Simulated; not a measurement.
# From density of states to photoemission: 1T-CdBr₂ monolayer compressed by 4 %

1T-CdBr₂ monolayer compressed by 4 %; a = 3.792 Å in the plane. Computed with PBEsol (a plane-wave cutoff of 420 eV and 12 × 12 × 1 k-points). Each shell's density of states is weighted with its atomic cross section and its angular factor (unpolarised light, analyser at 45°) and broadened (Gaussian of 0.6 eV, Lorentzian of 0.2 eV growing by 0.05 eV per eV of depth). Atoms further below the surface count less.

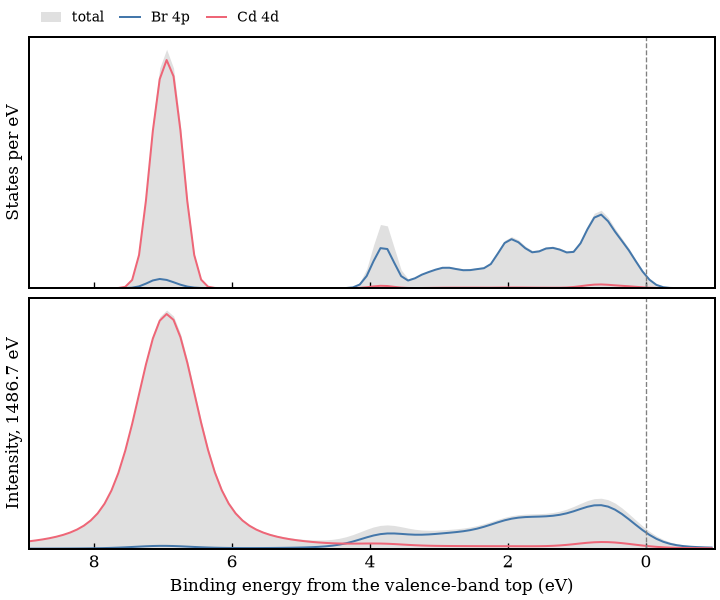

Of the filled states in the plot 45 % are Cd 4d, but they give 72 % of the intensity that these states yield at 1486.7 eV, since their cross section per electron is the larger one. In the plot the spectrum peaks at 0.6 eV (Br 4p, 86 %), 3.7 eV (Br 4p, 64 %) and 6.9 eV (Cd 4d, 98 %). Deeper filled states (mostly Br 4s, near 13.8 eV) aren't shown.

Measured spectra hold satellites and a background too, and their peaks are shifted by self-energy effects. With PBEsol, a closed shell like Cd 4d comes out too close to the valence-band top.

Cost of the run (SCF, states at listed k-points and DOS, PBEsol, CdBr2, 3 atoms, k-mesh 12×12×1, cutoff 420 eV): 4.1 s of wall time on 4 threads of Arm Neoverse V2, shared host.
